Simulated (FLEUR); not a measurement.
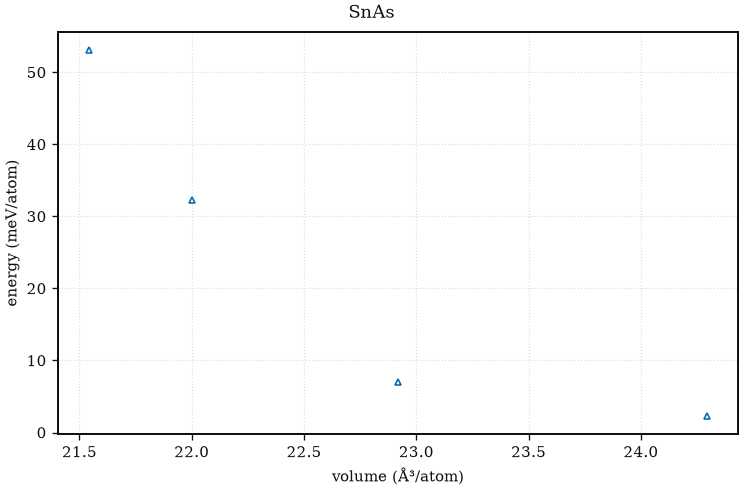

The picture above shows the energy against volume for SnAs, space group Fm-3m (No. 225).

Cell as given: a = 4.017 Å, b = 4.017 Å, c = 4.017 Å, α = 60.00°, β = 60.00°, γ = 60.00°; 2 atoms.

Calculation (FLEUR MaX-R8.1 (later development tree)): all-electron LAPW DFT, no spin polarisation; energies at scaled volumes of the given cell, shape and fractions fixed, counted from the fit's minimum, third-order Birch-Murnaghan fit. Level: SCAN.

```csv
setting,value
k mesh,8×8×8
occupations,Fermi–Dirac
smearing width,0.05 eV
potentials,all electron
program settings,"basis FLAPW, kmax 4.19 1/bohr"
```

The point at volume 23.84 Å³/atom is left out of the plot. What does the calculation give there?

```
volume (Å³/atom)  energy (meV/atom)
           23.84               0.01
```
